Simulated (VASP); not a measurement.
# Counting the atoms in a cell of SrFe₂As₂

SrFe₂As₂ in the tetragonal space group I4/mmm; a = 3.907 Å and c = 11.003 Å. Cell and atoms were relaxed with LDA in VASP.

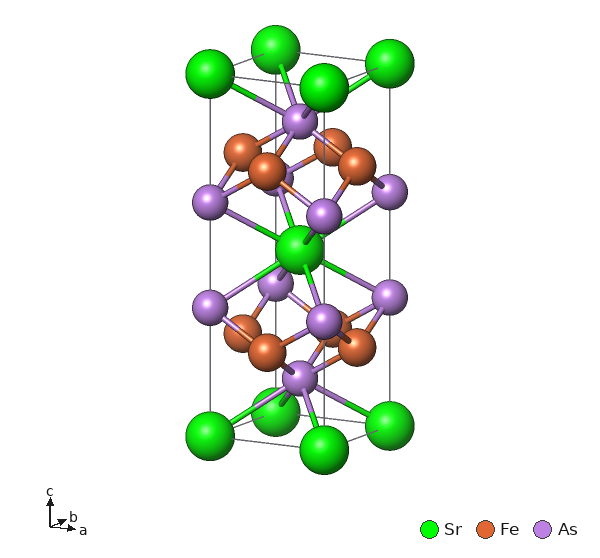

An atom on a face belongs half to this cell, one on an edge a quarter and one at a corner an eighth, since the neighbouring cells share it. That gives:

| element | place | drawn | share of each | atoms |
| --- | --- | --- | --- | --- |
| Sr | at a corner | 8 | 1/8 | 1 |
| Sr | inside | 1 | 1 | 1 |
| Fe | on a face | 8 | 1/2 | 4 |
| As | on an edge | 8 | 1/4 | 2 |
| As | inside | 2 | 1 | 2 |

So the cell holds 2 Sr, 4 Fe and 4 As, which is two formula units of SrFe₂As₂.

Its volume is 167.92 Å³ and the atoms in it weigh 698.31 u, so the density is 698.31 × 1.6605 / 167.92 = 6.91 g/cm³.

Run time: 4.2 min on 8 MPI ranks of Intel Xeon 6975P-C (Granite Rapids), shared host (VASP, cell relaxation, LDA, spin-polarised, SrFe2As2, 5 atoms, k-mesh 8×8×8, cutoff 450 eV).
